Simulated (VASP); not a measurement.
# AlPt: density of states

AlPt, cubic, space group P2₁3 (No. 198); a = 4.868 Å. A PBEsol calculation by VASP (8 × 8 × 8 k-points). The cell was relaxed with PBEsol. Zero is the Fermi level.

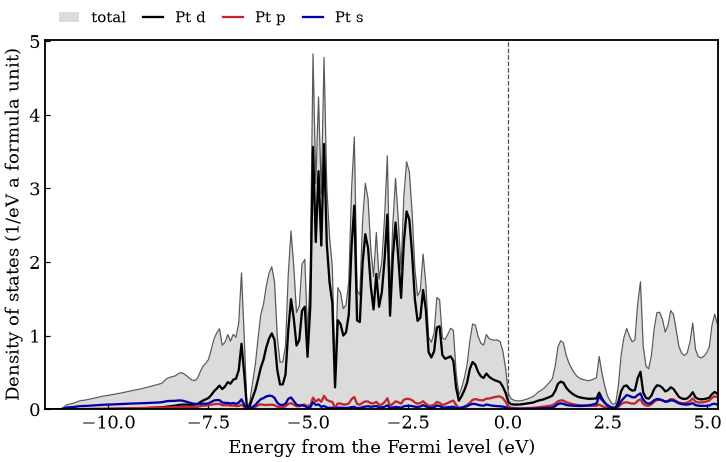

The density of states at the Fermi level is 0.25 per eV and formula unit. That is little beside the 0.89 that the 2 eV below average. Free of electron–phonon enhancement, the electronic heat capacity that goes with it has γ = 0.58 mJ/(mol K²). From about −11.1 eV up to zero the filled states follow one another without a break and hold 13 electrons a formula unit; taken together they are mostly Pt d (about 65 %). The curves by orbital and the shares of the total count only what lies inside spheres round the atoms; the rest lies between them. Spin–orbit coupling is left out; with Pt in the crystal it would split and shift some of these bands. AlPt is reported in other crystal structures too.

Measured cost: 32 s on 4 MPI ranks of AMD EPYC 7R43 (Zen 3), shared host (VASP, SCF and DOS, PBEsol, AlPt, 8 atoms, k-mesh 8×8×8, cutoff 400 eV).
